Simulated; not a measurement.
## Levels of theory for the phonons of InP (F-43m)

Wanted: the same phonon run on InP (F-43m) at several levels of theory.

Main program and level: unnamed code; DFT LDA, scalar-relativistic, plane waves, PAW; PAW set soft_1, in the first sound run; inputs show where later runs differ.

Experimental background.

“Effect of the Indentation Load on the Raman Spectra of the InP Crystal” (2022, pmc:9331096) reports for InP, zinc blende (B3), by confocal micro-Raman, 532 nm (undoped (001) wafer, vertical gradient freeze, not indented): Raman mode (TO) 306.9 ± 0.3 cm⁻¹ [TO mode is forbidden in backscattering from a (001) surface, so the line is weak].

The database entry behind the starting cell differs from later determinations by our own check (0.1 to 0.3 % short, probably kX units), so it need not match the best structure at ambient conditions.

In doubt: the program warns that the response may not be converged on this k-mesh (step 4), which bears on the force constants and all frequencies.

### Step 1. The structure

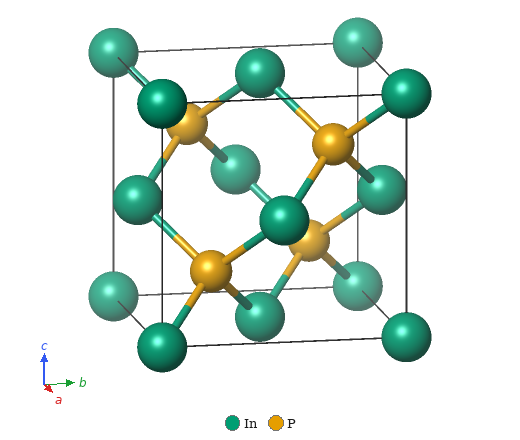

The starting structure, seen slightly off an axis (indium teal, phosphorus orange). This picture shows the conventional cell, with its axes. Bonds to atoms that aren't drawn are left out. Some periodic images of atoms are drawn too.

### Step 2. Bringing the structure to rest

Harmonic phonons are second derivatives at a point where the forces vanish, and they are wanted at zero stress, so atoms and cell are relaxed first.

File input.yaml:

```yaml
crystal:
  lattice:
    - [0.0, 2.9305, 2.9305]
    - [2.9305, 0.0, 2.9305]
    - [2.9305, 2.9305, 0.0]
  atoms:
    - { symbol: In, position: [0.0, 0.0, 0.0] }
    - { symbol: P, position: [0.25, 0.25, 0.25] }
kpoints:
  mp_grid: { grid: [10, 10, 10] }
hamiltonian:
  xc: lda
  pseudopotentials: { kind: paw, paw: { folder: soft_1 }, xc_functional: pbe }
scf:
  occupations: { method: gaussian, width: 0.02 }
output:
  forces: true
  stress: true
  eigenvalues: true
relax:
  adjacent_minimum: "off"
  f_tol: 0.005
  max_steps: 80
  cell: { stress_tol: 0.05 }
```

Started as:

```console
$ dft run input.yaml --threads 4 --pin off --max-ram 16384MiB --backend cpu --events-out ev --progress --plain --runs-dir out
```

Numbers of over 12 decimals in the logs are rounded to 6 here.

The log of the run:

```text
Engine: dft, aarch64-unknown-linux-gnu
Pseudopotentials: kind: paw
Pseudopotential: In, paw, valence charge 13, recommended cutoff 420 eV (normal), soft_1/In.paw
Pseudopotential: P, paw, valence charge 5, recommended cutoff 420 eV (normal), soft_1/P.paw
Functional definition: SPW92
  exchange = slater_x
  correlation = pw_c
Crystal: 2 atoms, lattice volume = 50.333 Å³
Basis set: ecut = 420 eV, 941 PW (Γ)
Bands: 13, of which v1, the nominal top of the filled ones, is band 9 counted from 1 (8 counted from 0)
Symmetry: 24 space group operations
Space group: F-43m (ITA 216), of the structure as read, at distance tolerance 3.7e-5 Å
k-points: 47 of 1000 (time reversal used)
Non-local potential: In, projectors of the file, l = 0: 2, l = 1: 2, l = 2: 2, l = 3: 1
Non-local potential: P, projectors of the file, l = 0: 2, l = 1: 2, l = 2: 1
PAW form: soft (Blöchl's): semilocal exchange-correlation on the pseudo side does not see the compensation charge
PAW frozen core: In, regenerated for the run's functional, and the local potential with it (the file was generated under x = pbe(κ = 0.804, μ = 0.219515), c = pbe(β = 0.066725))
PAW frozen core: P, regenerated for the run's functional, and the local potential with it (the file was generated under x = pbe(κ = 0.804, μ = 0.219515), c = pbe(β = 0.066725))
PAW one-centre angular grid: In, 590 points (default); XC on 64 Gauss nodes
PAW one-centre angular grid: P, 110 points (default); XC on 64 Gauss nodes
Initial density: superposition of atomic densities (chi_scale 0.1, normalization cell, long waves kept (reshape's long-wave potential 0.00 eV rms))
Initial wavefunctions: pseudopotential atomic-orbital guess
Functional: x = slater, c = lda
SCF iter   1: F=—  HF=-6183.851446 eV  |F-HF|=—  |Δ(HF+E_count)|=         —  Δρ=3.22e-2  dr2=7.72e-1  ethr=3.10e-3  ⟨swp⟩=6.3  Hψ=4233  notcnv=0
preconditioner: auto → none  [insulator: Δε(μ)=0.809 eV  Ē_g=14.376 eV  σ=0.020 eV  W_gap=1.00  n_scr=14 (ndim 8)  ℏωp=22.2 eV  f_vac=0.000  D(μ)=0.00/eV (n_scr^D=0)  ε∞_Penn≈3.4]
SCF iter   2: F=—  HF=-6183.623863 eV  |F-HF|=—  |Δ(HF+E_count)|=   2.28e-1  Δρ=1.51e-2  dr2=9.14e-2  ethr=3.10e-3  ⟨swp⟩=3.5  Hψ=1527  notcnv=0
SCF iter   3: F=—  HF=-6183.603576 eV  |F-HF|=—  |Δ(HF+E_count)|=   2.03e-2  Δρ=5.74e-3  dr2=1.23e-2  ethr=5.08e-4  ⟨swp⟩=2.6  Hψ=1073  notcnv=0
SCF iter   4: F=—  HF=-6183.600944 eV  |F-HF|=—  |Δ(HF+E_count)|=   2.63e-3  Δρ=6.96e-4  dr2=1.15e-4  ethr=6.83e-5  ⟨swp⟩=3.0  Hψ=1205  notcnv=0
SCF iter   5: F=—  HF=-6183.600918 eV  |F-HF|=—  |Δ(HF+E_count)|=   2.64e-5  Δρ=1.39e-4  dr2=5.51e-6  ethr=6.36e-7  ⟨swp⟩=2.0  Hψ=1022  notcnv=0
SCF iter   6: F=—  HF=-6183.600913 eV  |F-HF|=—  |Δ(HF+E_count)|=   4.85e-6  Δρ=1.71e-5  dr2=1.13e-7  ethr=3.06e-8  ⟨swp⟩=2.8  Hψ=1034  notcnv=0
SCF iter   7: F=-6183.600913 eV  HF=-6183.600913 eV  |F-HF|=1.63e-9  |Δ(HF+E_count)|=   5.88e-9  Δρ=1.53e-6  dr2=1.96e-9  ethr=5.56e-10  ⟨swp⟩=6.9  Hψ=3022  notcnv=0
SCF 1 converged in 7 iterations: F = -6183.600913 eV  dr2 = 1.96e-9
  greatest PAW one-centre occupation: 0.982 electrons in one spin orbital (limit 2), on the In atom at site 0 (counted from 0), in its partial waves of l = 2
relax step   1: F+E_penalty+E_count = -6183.60091275 eV  Δ(F+E_penalty+E_count) = +0.000e0 eV  max|allowed force component| = 2.591e-16 eV/Å  Δτ_max = 0.0000 Å  P = -1.201 GPa  Ω = 50.333 Å³  (7 SCF iters, dr2 threshold 1.00e-7 eV, accepted)
Crystal: 2 atoms, lattice volume = 49.324 Å³
Initial density: handed on by an earlier stage of this run
Initial wavefunctions: those handed on with the density
iter 1 solved again at ethr=4.94e-6 eV; its pass at ethr=3.10e-3 eV (dr2=8.89e-4 eV) is discarded
SCF iter   1: F=—  HF=-6183.604572 eV  |F-HF|=—  |Δ(HF+E_count)|=         —  Δρ=1.01e-3  dr2=9.42e-4  ethr=4.94e-6  ⟨swp⟩=2.0  Hψ=4685  notcnv=0
preconditioner: auto → none  [insulator: Δε(μ)=0.600 eV  Ē_g=14.687 eV  σ=0.020 eV  W_gap=1.00  n_scr=14 (ndim 8)  ℏωp=22.4 eV  f_vac=0.005  D(μ)=0.00/eV (n_scr^D=0)  ε∞_Penn≈3.3]
SCF iter   2: F=—  HF=-6183.604285 eV  |F-HF|=—  |Δ(HF+E_count)|=   2.87e-4  Δρ=3.54e-4  dr2=6.66e-5  ethr=4.94e-6  ⟨swp⟩=2.0  Hψ=964  notcnv=0
SCF iter   3: F=—  HF=-6183.604274 eV  |F-HF|=—  |Δ(HF+E_count)|=   1.05e-5  Δρ=1.48e-4  dr2=9.04e-6  ethr=3.70e-7  ⟨swp⟩=2.1  Hψ=747  notcnv=0
SCF iter   4: F=—  HF=-6183.604274 eV  |F-HF|=—  |Δ(HF+E_count)|=   1.16e-9  Δρ=3.78e-5  dr2=6.39e-7  ethr=5.02e-8  ⟨swp⟩=1.6  Hψ=694  notcnv=0
SCF iter   5: F=-6183.604274 eV  HF=-6183.604274 eV  |F-HF|=2.12e-9  |Δ(HF+E_count)|=   8.66e-8  Δρ=4.75e-6  dr2=7.04e-9  ethr=1.11e-9  ⟨swp⟩=6.7  Hψ=3154  notcnv=0
SCF 2 converged in 5 iterations: F = -6183.604274 eV  dr2 = 7.04e-9
relax step   2: F+E_penalty+E_count = -6183.60427416 eV  Δ(F+E_penalty+E_count) = -3.361e-3 eV  max|allowed force component| = 7.401e-17 eV/Å  Δτ_max = 0.0000 Å  P = +0.193 GPa  Ω = 49.324 Å³  energy of the carried Pulay correction = +1.043e-4 eV  (5 SCF iters, dr2 threshold 2.00e-7 eV, accepted)
Crystal: 2 atoms, lattice volume = 49.462 Å³
iter 1 solved again at ethr=9.81e-8 eV; its pass at ethr=3.10e-3 eV (dr2=1.77e-5 eV) is discarded
SCF iter   1: F=—  HF=-6183.604346 eV  |F-HF|=—  |Δ(HF+E_count)|=         —  Δρ=1.39e-4  dr2=1.82e-5  ethr=9.81e-8  ⟨swp⟩=2.9  Hψ=4454  notcnv=0
preconditioner: auto → none  [insulator: Δε(μ)=0.573 eV  Ē_g=14.682 eV  σ=0.020 eV  W_gap=1.00  n_scr=14 (ndim 8)  ℏωp=22.4 eV  f_vac=0.008  D(μ)=0.00/eV (n_scr^D=0)  ε∞_Penn≈3.3]
SCF iter   2: F=—  HF=-6183.604340 eV  |F-HF|=—  |Δ(HF+E_count)|=   5.62e-6  Δρ=4.94e-5  dr2=1.35e-6  ethr=9.81e-8  ⟨swp⟩=2.0  Hψ=786  notcnv=0
SCF iter   3: F=—  HF=-6183.604340 eV  |F-HF|=—  |Δ(HF+E_count)|=   3.15e-7  Δρ=1.95e-5  dr2=1.71e-7  ethr=7.51e-9  ⟨swp⟩=2.9  Hψ=1049  notcnv=0
SCF iter   4: F=-6183.604340 eV  HF=-6183.604340 eV  |F-HF|=5.40e-9  |Δ(HF+E_count)|=   1.17e-8  Δρ=6.85e-6  dr2=1.94e-8  ethr=5.19e-10  ⟨swp⟩=6.0  Hψ=2969  notcnv=0
SCF 3 converged in 4 iterations: F = -6183.604340 eV  dr2 = 1.94e-8
relax step   3: F+E_penalty+E_count = -6183.60433983 eV  Δ(F+E_penalty+E_count) = -6.567e-5 eV  max|allowed force component| = 6.881e-17 eV/Å  Δτ_max = 0.0000 Å  P = -0.006 GPa  Ω = 49.462 Å³  energy of the carried Pulay correction = +8.999e-5 eV  (4 SCF iters, dr2 threshold 9.35e-8 eV, accepted)
Initial wavefunctions: pseudopotential atomic-orbital guess (no wavefunctions were taken with the density)
iter 1 solved again at ethr=1.25e-6 eV; its pass at ethr=3.10e-3 eV (dr2=2.24e-4 eV) is discarded
SCF iter   1: F=—  HF=-6183.604254 eV  |F-HF|=—  |Δ(HF+E_count)|=         —  Δρ=1.49e-5  dr2=3.55e-8  ethr=1.25e-6  ⟨swp⟩=3.0  Hψ=6052  notcnv=0
eigensolver tolerance schedule: the retry pair's looser diagonalisation over-reported the residual by 6320.51 of it (diagonalisation noise at an unbounded share of the residual, at the tolerance the schedule requests for it); recorded, not acted on — ethr = c·dr2/N_el stays at c = 1.0e-1
preconditioner: auto → none  [insulator: Δε(μ)=0.575 eV  Ē_g=14.681 eV  σ=0.020 eV  W_gap=1.00  n_scr=14 (ndim 8)  ℏωp=22.4 eV  f_vac=0.008  D(μ)=0.00/eV (n_scr^D=0)  ε∞_Penn≈3.3]
SCF iter   2: F=—  HF=-6183.604255 eV  |F-HF|=—  |Δ(HF+E_count)|=   1.38e-6  Δρ=7.53e-6  dr2=7.61e-9  ethr=1.97e-10  ⟨swp⟩=3.3  Hψ=1419  notcnv=0
SCF iter   3: F=—  HF=-6183.604255 eV  |F-HF|=—  |Δ(HF+E_count)|=   3.09e-9  Δρ=2.97e-6  dr2=6.44e-9  ethr=4.23e-11  ⟨swp⟩=2.0  Hψ=1034  notcnv=0
SCF iter   4: F=—  HF=-6183.604255 eV  |F-HF|=—  |Δ(HF+E_count)|=   2.09e-9  Δρ=8.18e-7  dr2=1.78e-10  ethr=3.58e-11  ⟨swp⟩=2.0  Hψ=760  notcnv=0
SCF iter   5: F=—  HF=-6183.604255 eV  |F-HF|=—  |Δ(HF+E_count)|=  9.91e-11  Δρ=2.23e-7  dr2=2.39e-11  ethr=1.00e-12  ⟨swp⟩=2.1  Hψ=984  notcnv=0
SCF iter   6: F=-6183.604255 eV  HF=-6183.604255 eV  |F-HF|=3.64e-12  |Δ(HF+E_count)|=  6.37e-12  Δρ=8.36e-8  dr2=1.25e-12  ethr=1.00e-12  ⟨swp⟩=7.3  Hψ=3312  notcnv=0
SCF 4 converged in 6 iterations: F = -6183.604255 eV  dr2 = 1.25e-12
relax step   4: F+E_penalty+E_count = -6183.60425493 eV  Δ(F+E_penalty+E_count) = +8.490e-5 eV  max|allowed force component| = 6.129e-17 eV/Å  Δτ_max = 0.0000 Å  P = -0.008 GPa  Ω = 49.462 Å³  stress off target by 7.79e-3 GPa  SCF on the basis re-selected at this cell (its energy is not comparable with the rows above)  (6 SCF iters)
basis re-selected at this cell: Δ(F+E_penalty+E_count) = +8.490e-5 eV, ΔP = -0.002 GPa vs the last step (what re-selecting the basis moved, of the pressure what is left beyond the Pulay correction that the steps carried, after the strain that the cell walked since its last selection, with what the two solves' SCF thresholds leave and, on support functions, any second-order correction that the steps lacked; it is no m [...]
SCF converged after 6 iterations
Free energy (F): -6183.604255 eV
Harris-Foulkes:  -6183.604255 eV  (|F-HF|=3.64e-12)
Internal energy: -6183.604255 eV  (E = F + TS)
E sigma→0 (E₀):  -6183.604255 eV
Fermi energy:    7.286479 eV
--- Per-component energies (eV) ---
  E_band       = -53.156037
  E_kinetic    = 289.150829
  E_local      = -1325.198509  (includes V_loc(G=0)·N_el)
  E_nonlocal   = 363.947143
  E_hartree    = 529.291327
  E_xc         = -214.136662
  E_vxc        = -151.772128  (∫ρ·V_xc dr)
  E_paw        = -4599.225456  (= ΣΔE_a)
  E_vpaw       = -287.866125  (= ΣTr[D̂ρ^β])
  E_aug_tail   = 0.000084  (compensation charges beyond the density's cutoff)
  E_ewald      = -1227.834897
  E_core_change = 0.401886  (= ΣΔE_core)
  E_smearing   = -0.000000  (= −TS)
  E_closure    = 0.000000  (closes the sum)
  Σ components = -6183.604255   (vs F -6183.604255, Δ=0.00e0)
--- Forces (eV/Å), atoms counted from 1 ---
  atom   1  In     0.00000000    -0.00000000    -0.00000000
  atom   2  P     -0.00000000     0.00000000     0.00000000
  max |Σ_I F_I| component: 8.79e-17 eV/Å
--- Stress (GPa, compression-positive) ---
       -0.007792       0.000000       0.000000
        0.000000      -0.007792       0.000000
        0.000000       0.000000      -0.007792
  P = ⅓ Tr σ = -0.0078 GPa (-0.078 kbar)
--- Band table (eV; the first three rows and the last of 47) ---
  k-point 0: bands = [... 5 lower, -4.6799, 6.9987, 6.9987, 6.9987, 7.5735, 10.9566, 10.9566, 10.9566]
  k-point 1: bands = [... 5 lower, -4.5608, 5.7768, 6.8670, 6.8670, 8.3972, 11.0256, 11.1506, 11.1506]
  k-point 2: bands = [... 5 lower, -4.2181, 4.2067, 6.5707, 6.5707, 8.7034, 11.5368, 11.5368, 11.6686]
  k-point 46: bands = [... 5 lower, -2.0982, 1.1830, 3.9780, 3.9962, 10.6614, 10.9615, 13.0406, 13.4536]
--- Relaxed structure (3 steps of the walk, 3 accepted, 1 SCFs on fresh bases) ---
  F+E_penalty+E_count = -6183.60425493 eV   max|allowed force component| = 6.129e-17 eV/Å   (the final SCF, on the basis selected at the relaxed cell)
  cell:  # Å, volume = 49.4619 Å³
    - [0, 2.913491, 2.913491]
    - [2.913491, 0, 2.913491]
    - [2.913491, 2.913491, 0]
  atoms:
    - { symbol: In, position: [0, 0, 0] }
    - { symbol: P, position: [0.25, 0.25, 0.25] }
```

It took 3.8 s on 4 threads of Arm Neoverse V2, shared host; peak memory 0.34 GiB.

Relaxation path:

```tsv
step	energy less that of the first step (eV)	largest force component (eV/Å)	pressure (GPa)	volume (Å³)
1	0.0000	0.0000	-1.20	50.33
2	-0.0034	0.0000	0.19	49.32
3	-0.0034	0.0000	-0.01	49.46
4*	-0.0033	0.0000	-0.01	49.46
```

Relaxation steps marked * repeat the geometry before them on a plane-wave basis chosen anew for their cell, so energy and pressure can jump there.

Forces are held to the 24 operations that the run works with; a distortion that breaks them can't arise in this run.

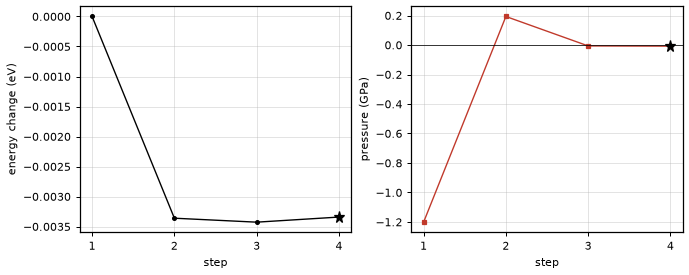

Energy and pressure along the relaxation. Stars mark steps on a basis chosen anew.

```tsv
conventional cell, symmetrised	before	after	change
a (Å)	5.861	5.827	-0.6 %
b (Å)	5.861	5.827	-0.6 %
c (Å)	5.861	5.827	-0.6 %
volume (Å³/atom)	25.17	24.73	-1.7 %
```

Final coordinates:

```xyz
2
Lattice="0.0000 2.9135 2.9135 2.9135 0.0000 2.9135 2.9135 2.9135 0.0000" Properties=species:S:1:pos:R:3 pbc="T T T"
In    0.0000    0.0000    0.0000
P     1.4567    1.4567    1.4567
```

This step gave:

```
pressure           : -0.007792 GPa
gap on the k-mesh  : 0.5747 eV
volume per atom    : 24.73 Å³
direct gap on mesh : 0.5747 eV
```

In this step the volume went from 25.17 to 24.73 Å³/atom.

### Step 3. Relaxing to small forces for the phonons, k-mesh 12×12×12

Phonons need a cell at rest on their own settings, so the relaxation is repeated with tight tolerances on forces and stress on the k mesh and occupations of the first response run.

input.yaml, the sections that differ from step 2:

```yaml
crystal:
  lattice:
    - [0.0, 2.9134907638, 2.9134907638]
    - [2.9134907638, 0.0, 2.9134907638]
    - [2.9134907638, 2.9134907638, 0.0]
  atoms:
    - { symbol: In, position: [0.0, 0.0, 0.0] }
    - { symbol: P, position: [0.25, 0.25, 0.25] }
kpoints:
  mp_grid: { grid: [12, 12, 12] }
scf:
  occupations: { method: fixed }
relax:
  adjacent_minimum: "off"
  f_tol: 0.001
  max_steps: 60
  cell: { stress_tol: 0.01 }
# hamiltonian, output: as in step 2
```

The log of the run:

```text
[...]
Crystal: 2 atoms, lattice volume = 49.462 Å³
Basis set: ecut = 420 eV, 941 PW (Γ)
Bands: 13, of which v1, the nominal top of the filled ones, is band 9 counted from 1 (8 counted from 0)
Symmetry: 24 space group operations
[...]
k-points: 72 of 1728 (time reversal used)
[...]
k-point 71: bands = [... 5 lower, -2.0899, 1.1991, 3.9205, 3.9446, 11.1800, 11.3335, 12.4454, 13.0426]
--- Relaxed structure (1 steps of the walk, 1 accepted, 1 SCFs on fresh bases) ---
[...]
cell:  # Å, volume = 49.4619 Å³
    - [0.0, 2.9134907638, 2.9134907638]
    - [2.9134907638, 0.0, 2.9134907638]
    - [2.9134907638, 2.9134907638, 0.0]
  atoms:
    - { symbol: In, position: [0.0, 0.0, 0.0] }
    - { symbol: P, position: [0.25, 0.25, 0.25] }
[key lines of the parts left out:]
SCF converged after 6 iterations
Free energy (F): -6183.604708 eV
Fermi energy:    6.998360 eV
P = ⅓ Tr σ = -0.0038 GPa (-0.038 kbar)
```

Run time: 3.1 s. Hardware: 4 threads; peak memory 0.35 GiB; 11 s of CPU time.

Little changed from the start: no atom moved by 0.005 Å and no cell edge by 0.1 %.

Numbers from this step:

```
pressure           : -0.003771 GPa
gap on the k-mesh  : 0.5749 eV
direct gap on mesh : 0.5749 eV
```

The forces vanish by symmetry and the pressure is -0.004 GPa, within the tolerances set. The cell now holds 24.73 Å³/atom.

### Step 4. A first phonon run

The phonons are first tried on the mesh that the gap suggested.

input.yaml, as its differences from that of step 3:

```diff
@@ -16,9 +16,7 @@
 output:
-  forces: true
-  stress: true
   eigenvalues: true
-relax:
-  adjacent_minimum: "off"
-  f_tol: 0.001
-  max_steps: 60
-  cell: { stress_tol: 0.01 }
+phonons:
+  method: dfpt
+  dielectric: true
+  rigid_motions: translations
+  raman: true
```

The log of the run:

```text
[...]
Crystal: 2 atoms, lattice volume = 49.462 Å³
Basis set: ecut = 420 eV, 941 PW (Γ), exchange–correlation on 60×60×60 points (8 copies of the dense FFT grid, shifted against one another)
Bands: 13, of which v1, the nominal top of the filled ones, is band 9 counted from 1 (8 counted from 0)
Symmetry: 24 space group operations
k-points: 280 of 1728 (irreducible under 4 space group operations, time reversal used)
[...]
ω (cm⁻¹)  modes    IR ((D/Å)²/amu)  static Raman (Å⁴/amu)  depolarisation
        303.63      2            11.4863               894.5492           0.750
        336.84      1             5.7432              1215.0098           0.750
  optical modes at Γ + LO–TO along q̂ = [0.0000, 0.0000, 1.0000]:
      ω (cm⁻¹)  modes    IR ((D/Å)²/amu)  static Raman (Å⁴/amu)  depolarisation
        303.63      2            11.4863               894.5492           0.750
        336.84      1             5.7432              1215.0098           0.750
[key lines of the parts left out:]
SCF converged after 8 iterations
Free energy (F): -6183.604708 eV
Fermi energy:    6.998358 eV
```

Elapsed: 3 min, on 4 threads; peak memory 1.6 GiB.

Numbers from this step:

* sum-rule residual before enforcement: 1.13e-4 eV/Å²
* miss of the charge sum rule: 7.42e-4 e
* estimated error of the dielectric tensor: 0.03499
* estimated error of the Born charges: 0.01424 e
* point group: -43m
* highest optical mode at the zone centre (no LO-TO term): 303.6 cm⁻¹
* lowest optical zone-centre mode: 303.6 cm⁻¹
* mean high-frequency dielectric constant: 11.64
* largest Born charge (third of the trace): 2.464 e
* mean static dielectric constant: 14.33
* top of the zone-centre spectrum with the field: 336.8 cm⁻¹

The highest optical mode at Γ without the field comes at 303.6 cm⁻¹, but the log warns of the mesh: “the force constants stand on the 12×12×12 k-mesh, whose period is 9.91 times the interband length at k = (0.0000, 0.0000, 0.0000), direct gap 0.575 eV, under 14: take them and everything formed from them as unconverged”.

### Step 5. Relaxing to small forces for the phonons, k-mesh 20×20×20

The k mesh is raised to 20×20×20 since a zone-centre run on the first mesh warned that it was too coarse for the force constants, and the cell is relaxed again on it.

input.yaml, the sections that differ from step 4:

```yaml
kpoints:
  mp_grid: { grid: [20, 20, 20] }
output:
  forces: true
  stress: true
  eigenvalues: true
relax:
  adjacent_minimum: "off"
  f_tol: 0.001
  max_steps: 60
  cell: { stress_tol: 0.01 }
# crystal, hamiltonian, scf: as in step 4
# phonons: removed
```

The log of the run:

```text
[...]
Crystal: 2 atoms, lattice volume = 49.462 Å³
Basis set: ecut = 420 eV, 941 PW (Γ)
Bands: 13, of which v1, the nominal top of the filled ones, is band 9 counted from 1 (8 counted from 0)
Symmetry: 24 space group operations
[...]
k-points: 256 of 8000 (time reversal used)
[...]
k-point 255: bands = [... 5 lower, -2.0901, 1.1991, 3.9204, 3.9445, 11.1799, 11.3334, 12.4454, 13.0425]
--- Relaxed structure (1 steps of the walk, 1 accepted, 1 SCFs on fresh bases) ---
[...]
cell:  # Å, volume = 49.4619 Å³
    - [0.0, 2.9134907638, 2.9134907638]
    - [2.9134907638, 0.0, 2.9134907638]
    - [2.9134907638, 2.9134907638, 0.0]
  atoms:
    - { symbol: In, position: [0.0, 0.0, 0.0] }
    - { symbol: P, position: [0.25, 0.25, 0.25] }
[key lines of the parts left out:]
SCF converged after 6 iterations
Free energy (F): -6183.604889 eV
Fermi energy:    6.998180 eV
P = ⅓ Tr σ = -0.0003 GPa (-0.003 kbar)
```

It took 10 s on 4 threads; peak memory 0.49 GiB; 38 s of CPU time.

Little changed from the start: no atom moved by 0.005 Å and no cell edge by 0.1 %.

Numbers from this step:

* pressure: -3.00e-4 GPa
* gap on the k-mesh: 0.5750 eV
* direct gap on mesh: 0.5750 eV

The forces vanish by symmetry and the pressure is 0.000 GPa, within the tolerances set. The cell now holds 24.73 Å³/atom.

(Continued in part 2 of 3.)

[Logs are printed without paths, hosts, clocks, repeated set-up lines and the standing remarks that a program may print on its own settings, such as how far it seeks lower states.]

[Hosts, paths, dates, database ids (printed as entryN), source tags and the programs' standing remarks are cut or masked in the printed files.]
